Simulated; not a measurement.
# Ba₂YCu₃O₆: crystal structure

Ba₂YCu₃O₆, tetragonal, space group P4/mmm (No. 123), with a = 3.840 Å and c = 11.939 Å. This is the relaxed structure, by r²SCAN.

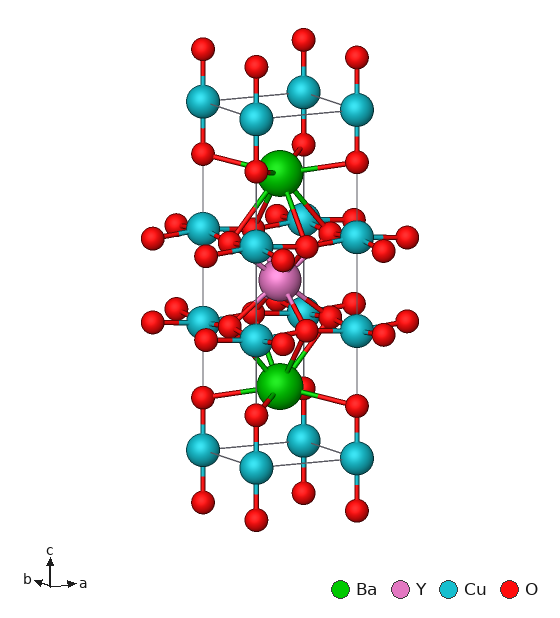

Atoms beyond the cell are drawn where they complete the neighbours of those inside.

## Questions

1. How many O atoms surround each Ba, and how far away?
2. How many O atoms surround each Y, and how are they arranged?

## Answers

1. Eight O, four at 2.77 Å and four at 2.93 Å.
2. Eight O, at the corners of a cube, 2.40 Å away.

Run time: 13 min on 4 threads of Intel Xeon at 2.50GHz (Skylake/Cascade Lake), shared host (cell relaxation, r2SCAN, Ba2YCu3O6, 12 atoms, k-mesh 12×12×4, cutoff 500 eV).
